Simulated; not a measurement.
# Density of states of 1H-MoSe₂ bilayer

1H-MoSe₂ bilayer, a = 3.292 Å in the plane. Computed with PBEsol (a plane-wave cutoff of 420 eV and 12 × 12 × 1 k-points). The curves are smoothed (Gaussian, σ = 0.12 eV). Zero is the top of the valence band.

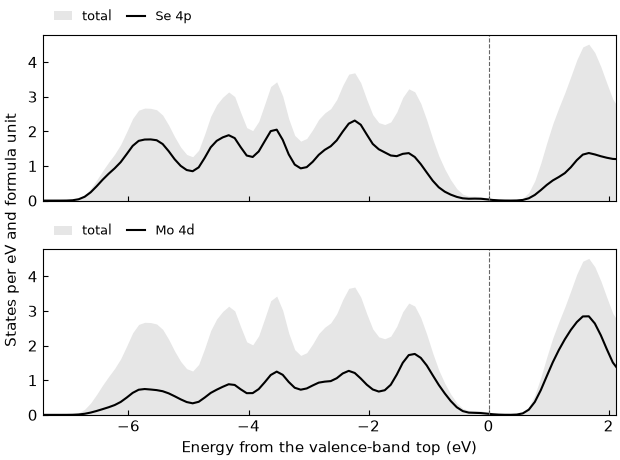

The uppermost 1 eV of the filled states is mainly Mo 4d (65 %) with Se 4p (31 %). Above the gap of 0.8 eV, the first 1.5 eV of empty states are mainly Mo 4d (63 %) with Se 4p (31 %). The highest peak of filled states in the plot, at about −2.2 eV, is mostly Se 4p (62 %) with Mo 4d (33 %).

PBEsol as a rule gives too small a gap.

Cost of the run (SCF, states at listed k-points and DOS, PBEsol, MoSe2, 6 atoms, k-mesh 12×12×1, cutoff 420 eV): 23 s of wall time on 4 threads of Arm Neoverse V2, shared host.
